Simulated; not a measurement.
# A wrong correction and its price: V_F in BaSnF₆

An F vacancy (V_F) in BaSnF₆ (R3̄), in a supercell of 64 atoms. The energies are LDA results of an electronic-structure code. The same total energies are turned into formation energies twice: with the image charges screened by the host's static dielectric constant, and with no image correction.

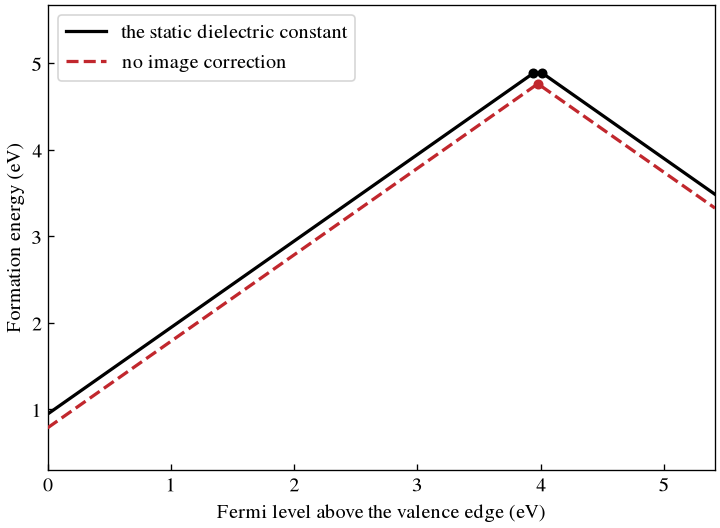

| charge state | static dielectric constant (eV) | no image correction (eV) | difference (eV) |
| --- | --- | --- | --- |
| +1 | 0.95 | 0.79 | −0.16 |
| 0 | 4.89 | 4.89 | 0.00 |
| −1 | 8.90 | 8.74 | −0.16 |

A very large dielectric constant was given, which removes the image correction; the state −1 shifts down by 0.16 eV, while the neutral one stays. The lowest states through the gap then read +1 → −1 in place of +1 → 0 → −1. Energies are for the Fermi level at the valence edge, with pure elements as references.

Values given without a source come from calculations.

Measured cost of this study's runs, whether or not they are used above, all on 4 threads of Arm Neoverse V1, shared host:

| run | level | formula | atoms | charge | k-mesh | cutoff | wall time |
| --- | --- | --- | --- | --- | --- | --- | --- |
| cell relaxation | LDA | BaSnF6 | 8 | 0 | 6×6×6 | 420 eV | 27 s |
| DFPT phonons | LDA | BaSnF6 | 8 | 0 | 5×5×5 | 420 eV | 2 min |
| relaxation of atoms | LDA | Ba8Sn8F47 | 63 | -1 | 1×1×1 | 420 eV | 56 s |
| relaxation of atoms | LDA, spin-polarised | Ba8Sn8F47 | 63 | 0 | 1×1×1 | 420 eV | 82 s |
| relaxation of atoms | LDA | Ba8Sn8F47 | 63 | +1 | 1×1×1 | 420 eV | 48 s |
| relaxation of atoms and bands | LDA | BaSnF6 | 8 | 0 | 2×2×2 | 420 eV | 12 s |
| SCF | LDA | Ba8Sn8F47 | 63 | -1 | 2×2×2 | 420 eV | 2 min |
| SCF and fields at the nuclei | LDA, spin-polarised | Ba8Sn8F47 | 63 | 0 | 2×2×2 | 420 eV | 4.9 min |
| SCF | LDA | Ba8Sn8F47 | 63 | +1 | 2×2×2 | 420 eV | 1.8 min |
| SCF and bands | LDA | BaSnF6 | 8 | 0 | 4×4×4 | 420 eV | 12 s |
| place-levels (post-processing) | LDA | Ba8Sn8F47 | 63 | 0 | – | – | 0.2 s |
| place-levels (post-processing) (altered settings) | LDA | Ba8Sn8F47 | 63 | 0 | – | – | 0.2 s |

Each time is that of one step. Some steps read the files of earlier runs, which need not all be listed here.
